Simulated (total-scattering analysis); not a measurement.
# Pair distribution function of amorphous Zn₅₀S₂₅Se₂₅

The sample is amorphous Zn₅₀S₂₅Se₂₅ at 300 K, 800 atoms in a periodic box. The method: classical molecular dynamics, Stillinger-Weber II-VI potential (Zhou et al., Phys. Rev. B 88, 085309 (2013)). The density is 4.44 g/cm³. All curves are averages over 8.4 ps. How it was made: 800 atoms placed at random at 4.56 g/cm³, melted at 2600 K for 8 ps, cooled at 50 K/ps. So fast a quench leaves no time for crystals.

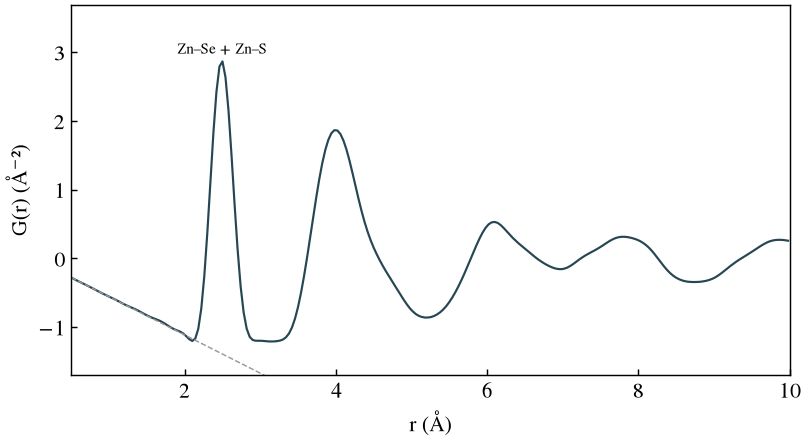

Here the peak at 2.49 Å comes mainly from Zn–Se and Zn–S pairs together. At small r no two atoms meet, and G(r) follows −4πρ₀r (dashed) with ρ₀ = 0.0443 atoms per Å³. Measured curves are checked by that slope. The curve includes the broadening of a measurement up to Q = 20 Å⁻¹ with a Lorch window. It is the one for X-rays.

Unless a measurement is named, the values are calculated.

Measured cost: 2.1 min on 1 thread of Intel Xeon Platinum 8488C (Sapphire Rapids), shared host (LAMMPS, dynamics of 91800 steps in all, Zn2SeS, 800 atoms).
